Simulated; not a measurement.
## ThTeO: doping and the phonons

Does heavy doping soften ThTeO?

Calculated with an electronic-structure code; DFT PBEsol, scalar-relativistic, plane waves, PAW.

### 1. The starting structure

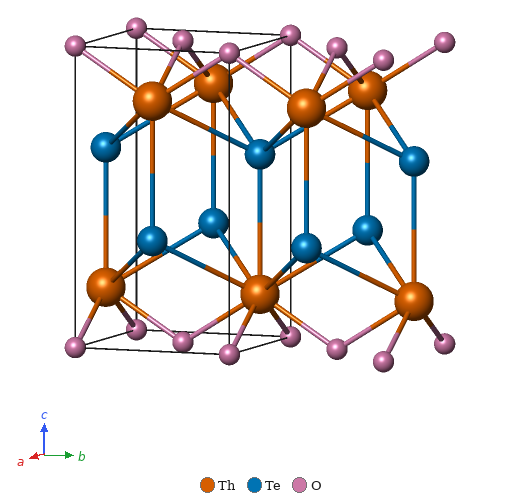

The cell as given, slightly off an axis (thorium orange, tellurium blue, oxygen pink). 1×2×1 cells are drawn. Some periodic images of atoms are drawn too.

### 2. Run at the given cell

The cell keeps its given size, so that the results do not carry the functional's error in volume. The ions relax in it.

Contents of input.yaml:

```yaml
crystal:
  lattice:
    - [4.128, 0.0, 0.0]
    - [0.0, 4.128, 0.0]
    - [0.0, 0.0, 7.558]
  atoms:
    - { symbol: Th, position: [0.5, 0.0, 0.17081] }
    - { symbol: Th, position: [0.0, 0.5, 0.82919] }
    - { symbol: Te, position: [0.5, 0.0, 0.6348] }
    - { symbol: Te, position: [0.0, 0.5, 0.3652] }
    - { symbol: O, position: [0.0, 0.0, 0.0] }
    - { symbol: O, position: [0.5, 0.5, 0.0] }
kpoints:
  mp_grid: { grid: [10, 10, 6] }
hamiltonian:
  xc: pbesol
scf:
  occupations: { method: gaussian, width: 0.01 }
output:
  forces: true
  stress: true
  eigenvalues: true
  populations: true
  write_density: true
  write_potential: true
  elf: true
  volumetric_format: npy
relax:
  adjacent_minimum: "off"
  f_tol: 0.001
  max_steps: 60
```

Command:

```sh
> dft run input.yaml --threads 4 --pin off --max-ram 9216MiB --backend cpu --events-out ev --progress --plain --runs-dir out
```

Numbers of over 12 decimals in the logs are rounded to 6 here.

What it wrote:

```text
Warning: output.stress: scf.convergence.dr2_threshold = 1e-9 eV (the default of a walk held to its f_tol) is looser than the 6e-10 eV advised for a printed stress (1e-10 eV for each atom of the cell: 6). What an SCF threshold leaves in a stress goes as its square root, and in the free energy as the threshold itself, and one threshold admits the most on a small cell: [figures from the program's tests cut] Every solve  [...]
Th: projections on atomic orbitals take those of the free atom [Xe 4f14 5d10] 5f0 6s2 6p6 6d2 7s2, of charge +0.00 (hamiltonian.pseudopotentials.projection_atoms); the dataset's partial waves leave at most 9.8e-5 of an orbital's norm unspanned inside its sphere
Engine: dft, aarch64-unknown-linux-gnu
Pseudopotentials: kind: paw
Pseudopotential: Th, paw, valence charge 12, recommended cutoff 420 eV (normal), Th.paw
Pseudopotential: Te, paw, valence charge 16, recommended cutoff 420 eV (normal), Te.paw
Pseudopotential: O, paw, valence charge 6, recommended cutoff 420 eV (normal), O.paw
Functional definition: PBEsol
  exchange = pbesol_x
  correlation = pbesol_c
Crystal: 6 atoms, lattice volume = 128.791 Å³
Basis set: ecut = 420 eV, 2489 PW (Γ), exchange–correlation on 60×60×108 points (8 copies of the dense FFT grid, shifted against one another)
Bands: 41, of which v1, the nominal top of the filled ones, is band 34 counted from 1 (33 counted from 0)
Symmetry: 16 space group operations
Space group: P4/nmm (ITA 129), of the structure as read, at distance tolerance 5.1e-5 Å
k-points: 84 of 600
Non-local potential: Th, projectors of the file, l = 0: 3, l = 1: 2, l = 2: 2, l = 3: 3
Non-local potential: Te, projectors of the file, l = 0: 2, l = 1: 2, l = 2: 2, l = 3: 2
Non-local potential: O, projectors of the file, l = 0: 2, l = 1: 2, l = 2: 1
PAW form: soft (Blöchl's): semilocal exchange-correlation on the pseudo side does not see the compensation charge
PAW frozen core: Th, regenerated for the run's functional, and the local potential with it (the file was generated under x = pbe(κ = 0.804, μ = 0.219515), c = pbe(β = 0.066725))
PAW frozen core: Te, regenerated for the run's functional, and the local potential with it (the file was generated under x = pbe(κ = 0.804, μ = 0.219515), c = pbe(β = 0.066725))
PAW frozen core: O, regenerated for the run's functional, and the local potential with it (the file was generated under x = pbe(κ = 0.804, μ = 0.219515), c = pbe(β = 0.066725))
PAW one-centre angular grid: Th, 590 points (default); XC on 64 Gauss nodes
PAW one-centre angular grid: Te, 590 points (default); XC on 64 Gauss nodes
PAW one-centre angular grid: O, 110 points (default); XC on 64 Gauss nodes
Initial density: superposition of atomic densities (neutral atoms: chi_scale 0, normalization atom), corrected by the library's trained network
Initial wavefunctions: pseudopotential atomic-orbital guess
Functional: x = pbesol(κ = 0.804, μ = 0.123457), c = pbesol(β = 0.046)
SCF iter   1: F=—  HF=-41047.892519 eV  |F-HF|=—  |Δ(HF+E_count)|=         —  Δρ=1.17e-2  dr2=1.43e-1  ethr=1.77e-3  ⟨swp⟩=7.1  Hψ=15029  notcnv=0
preconditioner: auto → Resta (q_TF=auto, 2.453 Å⁻¹)  ε∞=4.7  [insulator: Δε(μ)=0.055 eV  Ē_g=11.350 eV  σ=0.010 eV  W_gap=1.00  n_scr=36 (ndim 8)  ℏωp=21.7 eV  f_vac=0.000  D(μ)=0.00/eV (n_scr^D=0)  ε∞_Penn≈4.7]
SCF iter   2: F=—  HF=-41047.869365 eV  |F-HF|=—  |Δ(HF+E_count)|=   2.32e-2  Δρ=4.76e-3  dr2=2.14e-2  ethr=2.10e-4  ⟨swp⟩=3.5  Hψ=6774  notcnv=0  defer=178
SCF iter   3: F=—  HF=-41047.866815 eV  |F-HF|=—  |Δ(HF+E_count)|=   2.55e-3  Δρ=2.01e-3  dr2=2.42e-3  ethr=3.15e-5  ⟨swp⟩=3.3  Hψ=5476  notcnv=0  defer=178
SCF iter   4: F=—  HF=-41047.867793 eV  |F-HF|=—  |Δ(HF+E_count)|=   9.78e-4  Δρ=3.09e-4  dr2=7.62e-5  ethr=3.56e-6  ⟨swp⟩=3.3  Hψ=5686  notcnv=0  defer=178
SCF iter   5: F=—  HF=-41047.867790 eV  |F-HF|=—  |Δ(HF+E_count)|=   3.43e-6  Δρ=4.92e-5  dr2=3.80e-6  ethr=1.12e-7  ⟨swp⟩=2.9  Hψ=6172  notcnv=0  defer=178
SCF iter   6: F=—  HF=-41047.867791 eV  |F-HF|=—  |Δ(HF+E_count)|=   8.68e-7  Δρ=1.46e-5  dr2=2.74e-7  ethr=5.59e-9  ⟨swp⟩=2.9  Hψ=5958  notcnv=0  defer=178
SCF iter   7: F=-41047.867791 eV  HF=-41047.867791 eV  |F-HF|=9.25e-9  |Δ(HF+E_count)|=   1.19e-7  Δρ=2.70e-6  dr2=1.51e-8  ethr=1.47e-10  ⟨swp⟩=18.2  Hψ=28294  notcnv=0
SCF 1 converged in 7 iterations: F = -41047.867791 eV  dr2 = 1.51e-8
  greatest PAW one-centre occupation: 0.998 electrons in one spin orbital (limit 2), on the Te atom at site 3 (counted from 0), in its partial waves of l = 2
relax step   1: F+E_penalty+E_count = -41047.86779063 eV  Δ(F+E_penalty+E_count) = +0.000e0 eV  max|allowed force component| = 4.517e-1 eV/Å  Δτ_max = 0.0000 Å  (7 SCF iters, dr2 threshold 1.00e-7 eV, accepted)
Initial density: handed on by an earlier stage of this run
Initial wavefunctions: those handed on with the density
iter 1 solved again at ethr=1.26e-4 eV; its pass at ethr=3.10e-3 eV (dr2=8.54e-2 eV) is discarded
SCF iter   1: F=—  HF=-41047.830233 eV  |F-HF|=—  |Δ(HF+E_count)|=         —  Δρ=6.86e-3  dr2=9.09e-2  ethr=1.26e-4  ⟨swp⟩=2.2  Hψ=13828  notcnv=0  defer=173
preconditioner: auto → Resta (q_TF=auto, 2.453 Å⁻¹)  ε∞=4.9  [insulator: Δε(μ)=0.125 eV  Ē_g=10.482 eV  σ=0.010 eV  W_gap=1.00  n_scr=36 (ndim 8)  ℏωp=20.8 eV  f_vac=0.000  D(μ)=0.00/eV (n_scr^D=0)  ε∞_Penn≈4.9]
SCF iter   2: F=—  HF=-41047.815483 eV  |F-HF|=—  |Δ(HF+E_count)|=   1.48e-2  Δρ=2.91e-3  dr2=7.89e-3  ethr=1.26e-4  ⟨swp⟩=3.2  Hψ=4952  notcnv=0  defer=173
SCF iter   3: F=—  HF=-41047.814159 eV  |F-HF|=—  |Δ(HF+E_count)|=   1.32e-3  Δρ=1.42e-3  dr2=1.80e-3  ethr=1.16e-5  ⟨swp⟩=3.9  Hψ=6343  notcnv=0  defer=196
SCF iter   4: F=—  HF=-41047.813904 eV  |F-HF|=—  |Δ(HF+E_count)|=   2.55e-4  Δρ=3.99e-4  dr2=1.38e-4  ethr=2.65e-6  ⟨swp⟩=2.2  Hψ=5108  notcnv=0  defer=196
SCF iter   5: F=-41047.813903 eV  HF=-41047.813903 eV  |F-HF|=3.11e-7  |Δ(HF+E_count)|=   9.18e-7  Δρ=7.78e-5  dr2=8.06e-6  ethr=1.88e-8  ⟨swp⟩=19.3  Hψ=36308  notcnv=0
SCF 2 converged in 5 iterations: F = -41047.813903 eV  dr2 = 8.06e-6
relax step   2: F+E_penalty+E_count = -41047.81390254 eV  Δ(F+E_penalty+E_count) = +5.389e-2 eV  max|allowed force component| = 1.059e0 eV/Å  Δτ_max = 0.0795 Å  (5 SCF iters, dr2 threshold 1.28e-5 eV, rejected (line search))
SCF iter   1: F=—  HF=-41047.885548 eV  |F-HF|=—  |Δ(HF+E_count)|=         —  Δρ=4.56e-3  dr2=3.63e-2  ethr=6.51e-4  ⟨swp⟩=6.4  Hψ=9328  notcnv=0  defer=169
preconditioner: auto → Resta (q_TF=auto, 2.453 Å⁻¹)  ε∞=4.6  [insulator: Δε(μ)=0.135 eV  Ē_g=11.464 eV  σ=0.010 eV  W_gap=1.00  n_scr=36 (ndim 8)  ℏωp=21.7 eV  f_vac=0.000  D(μ)=0.00/eV (n_scr^D=0)  ε∞_Penn≈4.6]
SCF iter   2: F=—  HF=-41047.879860 eV  |F-HF|=—  |Δ(HF+E_count)|=   5.69e-3  Δρ=1.97e-3  dr2=3.42e-3  ethr=5.33e-5  ⟨swp⟩=3.5  Hψ=5983  notcnv=0  defer=190
SCF iter   3: F=—  HF=-41047.879308 eV  |F-HF|=—  |Δ(HF+E_count)|=   5.51e-4  Δρ=1.00e-3  dr2=8.76e-4  ethr=5.03e-6  ⟨swp⟩=3.7  Hψ=6066  notcnv=0  defer=190
SCF iter   4: F=—  HF=-41047.879187 eV  |F-HF|=—  |Δ(HF+E_count)|=   1.22e-4  Δρ=2.66e-4  dr2=5.89e-5  ethr=1.29e-6  ⟨swp⟩=2.0  Hψ=4777  notcnv=0  defer=190
SCF iter   5: F=—  HF=-41047.879156 eV  |F-HF|=—  |Δ(HF+E_count)|=   3.10e-5  Δρ=4.83e-5  dr2=2.99e-6  ethr=8.67e-8  ⟨swp⟩=2.0  Hψ=4488  notcnv=0  defer=190
SCF iter   6: F=—  HF=-41047.879157 eV  |F-HF|=—  |Δ(HF+E_count)|=   7.62e-7  Δρ=1.16e-5  dr2=1.57e-7  ethr=4.40e-9  ⟨swp⟩=2.3  Hψ=5130  notcnv=0  defer=190
SCF iter   7: F=-41047.879157 eV  HF=-41047.879157 eV  |F-HF|=5.60e-10  |Δ(HF+E_count)|=   3.03e-8  Δρ=1.71e-6  dr2=3.85e-9  ethr=1.47e-10  ⟨swp⟩=19.1  Hψ=28772  notcnv=0
SCF 3 converged in 7 iterations: F = -41047.879157 eV  dr2 = 3.85e-9
relax step   3: F+E_penalty+E_count = -41047.87915658 eV  Δ(F+E_penalty+E_count) = -1.137e-2 eV  max|allowed force component| = 1.585e-2 eV/Å  Δτ_max = 0.0260 Å  (7 SCF iters, dr2 threshold 1.00e-7 eV, accepted)
[...]
relax step   4: F+E_penalty+E_count = -41047.87918029 eV  Δ(F+E_penalty+E_count) = -2.371e-5 eV  max|allowed force component| = 1.955e-3 eV/Å  Δτ_max = 0.0010 Å  (5 SCF iters, accepted)
SCF iter   1: F=—  HF=-41047.879213 eV  |F-HF|=—  |Δ(HF+E_count)|=         —  Δρ=9.76e-6  dr2=3.11e-7  ethr=2.03e-9  ⟨swp⟩=2.4  Hψ=7081  notcnv=0
SCF iter   2: F=—  HF=-41047.879181 eV  |F-HF|=—  |Δ(HF+E_count)|=   3.19e-5  Δρ=5.26e-6  dr2=6.03e-8  ethr=4.58e-10  ⟨swp⟩=2.1  Hψ=4762  notcnv=0
SCF iter   3: F=—  HF=-41047.879181 eV  |F-HF|=—  |Δ(HF+E_count)|=   1.17e-8  Δρ=3.81e-6  dr2=1.85e-8  ethr=8.87e-11  ⟨swp⟩=2.0  Hψ=5103  notcnv=0
SCF iter   4: F=-41047.879181 eV  HF=-41047.879181 eV  |F-HF|=1.82e-10  |Δ(HF+E_count)|=   3.41e-9  Δρ=7.81e-7  dr2=7.49e-10  ethr=1.47e-12  ⟨swp⟩=8.9  Hψ=23510  notcnv=0
SCF 5 converged in 4 iterations: F = -41047.879181 eV  dr2 = 7.49e-10
relax step   5: F+E_penalty+E_count = -41047.87918084 eV  Δ(F+E_penalty+E_count) = -5.550e-7 eV  max|allowed force component| = 3.906e-4 eV/Å  Δτ_max = 0.0002 Å  (4 SCF iters, accepted)
SCF converged after 4 iterations
Free energy (F): -41047.879181 eV
Harris-Foulkes:  -41047.879181 eV  (|F-HF|=1.82e-10)
Internal energy: -41047.879181 eV  (E = F + TS)
E sigma→0 (E₀):  -41047.879181 eV
Fermi energy:    13.873384 eV
--- Per-component energies (eV) ---
  E_band       = -367.947722
  E_kinetic    = 1168.075556
  E_local      = -3354.757959  (includes V_loc(G=0)·N_el)
  E_nonlocal   = -198.400807
  E_hartree    = 1851.558199
  E_xc         = -1169.080444
  E_vxc        = -756.974398  (∫ρ·V_xc dr)
  E_paw        = -33222.838395  (= ΣΔE_a)
  E_vpaw       = -929.011262  (= ΣTr[D̂ρ^β])
  E_aug_tail   = 0.004497  (compensation charges beyond the density's cutoff)
  E_ewald      = -6123.534690
  E_core_change = 1.094863  (= ΣΔE_core)
  E_smearing   = -0.000000  (= −TS)
  E_closure    = 0.000000  (closes the sum)
  Σ components = -41047.879181   (vs F -41047.879181, Δ=0.00e0)
--- Forces (eV/Å), atoms counted from 1 ---
  atom   1  Th     0.00000000     0.00000000    -0.00039064
  atom   2  Th     0.00000000     0.00000000     0.00039064
  atom   3  Te     0.00000000     0.00000000     0.00028476
  atom   4  Te     0.00000000     0.00000000    -0.00028476
  atom   5  O      0.00000000     0.00000000     0.00000000
  atom   6  O      0.00000000     0.00000000     0.00000000
  max |Σ_I F_I| component: 0.00e0 eV/Å
--- Stress (GPa, compression-positive) ---
       -2.264030       0.000000       0.000000
        0.000000      -2.264030       0.000000
        0.000000       0.000000      -1.662655
  P = ⅓ Tr σ = -2.0636 GPa (-20.636 kbar)
--- Band table (eV; the first three rows and the last of 84) ---
  k-point 0: bands = [... 30 lower, 11.6148, 13.1647, 13.8104, 13.8104, 13.9358, 14.9307, 15.1522, 15.2335, ... 3 higher]
  k-point 1: bands = [... 30 lower, 11.6729, 12.9497, 13.7073, 13.7073, 13.9958, 14.8684, 15.2267, 15.2338, ... 3 higher]
  k-point 2: bands = [... 30 lower, 11.8019, 12.4524, 13.4985, 13.4985, 14.1559, 14.7028, 15.2342, 15.4667, ... 3 higher]
  k-point 83: bands = [... 30 lower, 11.5946, 11.5946, 11.7932, 11.7932, 15.5280, 15.5280, 15.7316, 15.7316, ... 3 higher]
--- Relaxed structure (5 steps of the walk, 4 accepted, 0 SCFs on fresh bases) ---
  F+E_penalty+E_count = -41047.87918084 eV   max|allowed force component| = 3.906e-4 eV/Å
  atoms:
    - { symbol: Th, position: [0.5, 0, 0.167451] }
    - { symbol: Th, position: [0, 0.5, 0.832549] }
    - { symbol: Te, position: [0.5, 0, 0.634931] }
    - { symbol: Te, position: [0, 0.5, 0.365069] }
    - { symbol: O, position: [0, 0, 0] }
    - { symbol: O, position: [0.5, 0.5, 0] }
--- Löwdin populations: 6 sites ---
  site symbol       q [e]
     0     Th     11.3833
     1     Th     11.3833
     2     Te     16.0677
     3     Te     16.0677
     4      O      6.4685
     5      O      6.4685
  spilling = 0.002368 (of n_electrons = 68.000000)
```

It took 35 s on 4 threads of Arm Neoverse V2, shared host; peak memory 0.79 GiB.

Relaxation path:

```
step  energy less that of the first step (eV)  largest force component (eV/Å)
   1                                   0.0000                          0.4517
   2                                   0.0539                          1.0593
   3                                  -0.0114                          0.0159
   4                                  -0.0114                          0.0020
   5                                  -0.0114                          0.0004
```

Relaxation step 2 was tried and not accepted.

Forces are held to the 16 operations that the run works with; a distortion that breaks them can't arise in this run.

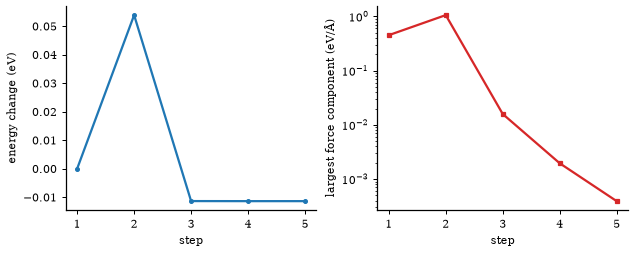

Energy and largest force along the relaxation.

The atoms that moved most (Å):

```
atom     dx     dy      dz  length
 Th1  0.000  0.000  -0.025   0.025
 Th2  0.000  0.000   0.025   0.025
```

Final coordinates:

```cif
data_structure
_symmetry_space_group_name_H-M 'P 1'
_symmetry_Int_Tables_number 1
_cell_length_a 4.1280
_cell_length_b 4.1280
_cell_length_c 7.5580
_cell_angle_alpha 90.000
_cell_angle_beta 90.000
_cell_angle_gamma 90.000
_cell_volume 128.79
loop_
_atom_site_label
_atom_site_type_symbol
_atom_site_fract_x
_atom_site_fract_y
_atom_site_fract_z
_atom_site_occupancy
Th1 Th 0.50000 0.00000 0.16745 1
Th2 Th 0.00000 0.50000 0.83255 1
Te3 Te 0.50000 0.00000 0.63493 1
Te4 Te 0.00000 0.50000 0.36507 1
O5 O 0.00000 0.00000 0.00000 1
O6 O 0.50000 0.50000 0.00000 1
```

This step gave:

```
free energy                         : -41047.8792 eV
pressure                            : -2.064 GPa
energy per atom                     : -6841.3132 eV
volume per atom                     : 21.47 Å³/atom
VBM k                               : 0, 0, 0
CBM k                               : 0, 0, 0
gap on the ground-state mesh        : 0.1254 eV
direct gap on the ground-state mesh : 0.1254 eV
```

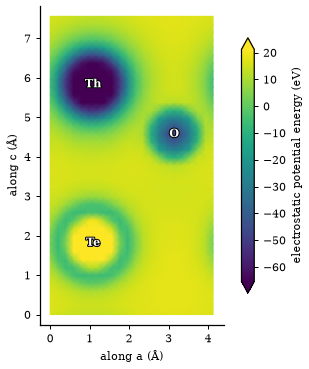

Electrostatic potential energy in the ac plane at fractional y = 0.000, with atoms of Th and Te and O within 0.2 Å of it. With pseudopotentials it is smooth inside the atoms' cores, unlike the true potential. The map starts off the cell's origin, so that atoms lie inside it.

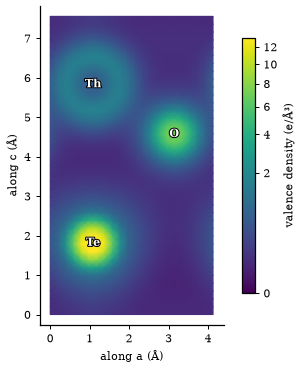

Valence density in the ac plane at fractional y = 0.000, with atoms of Th and Te and O within 0.2 Å of it. It is the smooth field of the valence electrons, not physical close to the nuclei. The map starts off the cell's origin, so that atoms lie inside it. The colour scale is stretched toward low values.

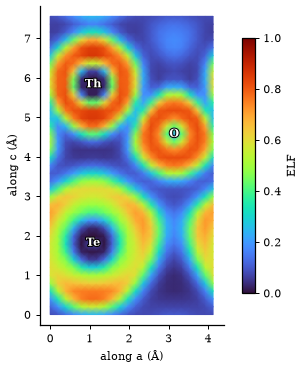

ELF in the ac plane at fractional y = 0.000, with atoms of Th and Te and O within 0.2 Å of it. It is the smooth field of the valence electrons, not physical close to the nuclei. The map starts off the cell's origin, so that atoms lie inside it.

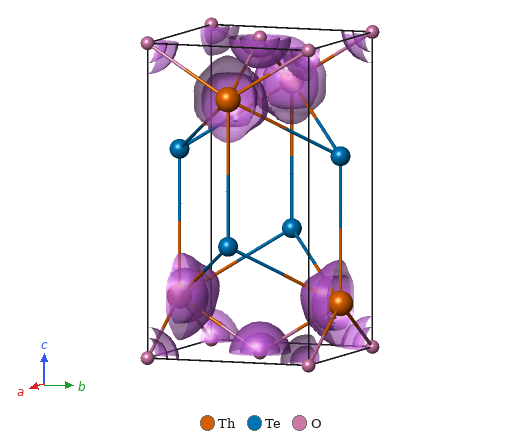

Surface of ELF = 0.79.

The relaxation ends 1.9 meV an atom lower, with a largest force component of 3.9e-4 eV/Å.

### 3. Ground state, charge -0.24 e/cell

A self-consistent run at this geometry gives its density, potential and energy.

Contents of input.yaml:

```yaml
crystal:
  lattice:
    - [4.128, 0.0, 0.0]
    - [0.0, 4.128, 0.0]
    - [0.0, 0.0, 7.558]
  atoms:
    - { symbol: Th, position: [0.5, 0.0, 0.1674513186] }
    - { symbol: Th, position: [0.0, 0.5, 0.8325486814] }
    - { symbol: Te, position: [0.5, 0.0, 0.6349313001] }
    - { symbol: Te, position: [0.0, 0.5, 0.3650686999] }
    - { symbol: O, position: [0.0, 0.0, 0.0] }
    - { symbol: O, position: [0.5, 0.5, 0.0] }
total_charge: -0.24
kpoints:
  mp_grid: { grid: [8, 8, 4] }
hamiltonian:
  xc: pbesol
scf:
  occupations: { method: fermi_dirac, width: 0.026 }
  n_extra_bands: 12
output:
  forces: true
  stress: true
  eigenvalues: true
  populations: true
```

What it wrote:

```text
[...]
Crystal: 6 atoms, lattice volume = 128.791 Å³
Basis set: ecut = 420 eV, 2489 PW (Γ), exchange–correlation on 60×60×108 points (8 copies of the dense FFT grid, shifted against one another)
Bands: 47, of which v1, the nominal top of the filled ones, is band 34 counted from 1 (33 counted from 0)
Symmetry: 16 space group operations
[...]
k-points: 45 of 256
[...]
SCF iter   1: F=—  HF=-41044.522794 eV  |F-HF|=—  |Δ(HF+E_count)|=         —  Δρ=1.88e-2  dr2=4.70e-1  ethr=1.77e-3  ⟨swp⟩=7.3  Hψ=8900  notcnv=0
[...]
SCF iter   9: F=-41044.404861 eV  HF=-41044.404861 eV  |F-HF|=2.82e-9  |Δ(HF+E_count)|=   3.05e-8  Δρ=1.32e-6  dr2=4.42e-9  ethr=1.47e-10  ⟨swp⟩=11.7  Hψ=9498  notcnv=0
SCF 1 converged in 9 iterations: F = -41044.404861 eV  dr2 = 4.42e-9
[...]
SCF converged after 9 iterations
Free energy (F): -41044.404861 eV
[...]
Internal energy: -41044.403011 eV  (E = F + TS)
E sigma→0 (E₀):  -41044.403936 eV
Entropy (-TS):   -0.001850 eV (-0.308 meV/atom)
Fermi energy:    14.740538 eV
[...]
--- Forces (eV/Å), atoms counted from 1 ---
  atom   1  Th     0.00000000     0.00000000     0.24434796
  atom   2  Th     0.00000000     0.00000000    -0.24434796
  atom   3  Te     0.00000000     0.00000000     0.08785744
  atom   4  Te     0.00000000     0.00000000    -0.08785744
  atom   5  O      0.00000000     0.00000000     0.00000000
  atom   6  O      0.00000000     0.00000000     0.00000000
  max |Σ_I F_I| component: 1.39e-17 eV/Å
--- Stress (GPa, compression-positive) ---
       -3.615377       0.000000       0.000000
        0.000000      -3.615377       0.000000
        0.000000       0.000000      -2.320035
  P = ⅓ Tr σ = -3.1836 GPa (-31.836 kbar)
--- Band table (eV; the first three rows and the last of 45) ---
  k-point 0: bands = [... 30 lower, 11.5910, 13.1245, 13.7974, 13.7974, 13.9560, 14.9793, 15.1189, 15.2485, ... 9 higher]
  k-point 1: bands = [... 30 lower, 11.7096, 12.6762, 13.5948, 13.5948, 14.0899, 14.8378, 15.2488, 15.3159, ... 9 higher]
  k-point 2: bands = [... 30 lower, 11.8477, 12.0464, 13.3838, 13.3838, 14.3322, 14.5865, 15.2490, 15.6470, ... 9 higher]
  k-point 44: bands = [... 30 lower, 11.5569, 11.5569, 11.7806, 11.7806, 15.5840, 15.5840, 15.7729, 15.7729, ... 9 higher]
--- Löwdin populations: 6 sites ---
  site symbol       q [e]
     0     Th     11.4621
     1     Th     11.4621
     2     Te     16.0903
     3     Te     16.0903
     4      O      6.4781
     5      O      6.4781
  spilling = 0.002621 (of n_electrons = 68.240000)
```

The job ended after 5.3 s (4 threads; peak memory 0.68 GiB; 19 s of CPU time).

In the SCF lines HF is the Harris–Foulkes energy and dr2 the Hartree energy of the density residual, in eV; the loop may stop once dr2 is under the threshold and the program's other checks hold. Hψ counts applications of the Hamiltonian.

This step gave:

```yaml
free_energy: -41044.4049 eV
energy_at_zero_smearing: -41044.4039 eV
smearing_term_ts: 0.001850 eV
energy_per_atom: -6840.7340 eV
```

Force by atom:

```
atom  x (eV/Å)  y (eV/Å)  z (eV/Å)   size
 Th1     0.000     0.000     0.244  0.244
 Th2     0.000     0.000    -0.244  0.244
 Te3     0.000     0.000     0.088  0.088
 Te4     0.000     0.000    -0.088  0.088
  O5     0.000     0.000     0.000  0.000
  O6     0.000     0.000     0.000  0.000
```

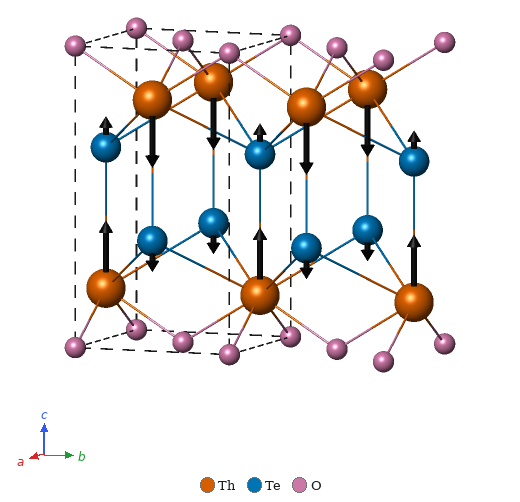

Force as arrows, the longest 0.244 eV/Å. 1×2×1 cells are drawn. Some periodic images of atoms are drawn too.

The largest force, 0.24 eV/Å, shows that the atoms would still move at this level, mesh and basis.

(Part 1 of 2 ends here.)

[Launcher and loader lines and one remark on files are left out of these logs.]

[Logs are printed without paths, hosts, clocks, repeated set-up lines and the standing remarks that a program may print on its own settings, such as how far it seeks lower states.]

[Hosts, paths, dates, database ids (printed as entryN), source tags and the programs' standing remarks are cut or masked in the printed files.]
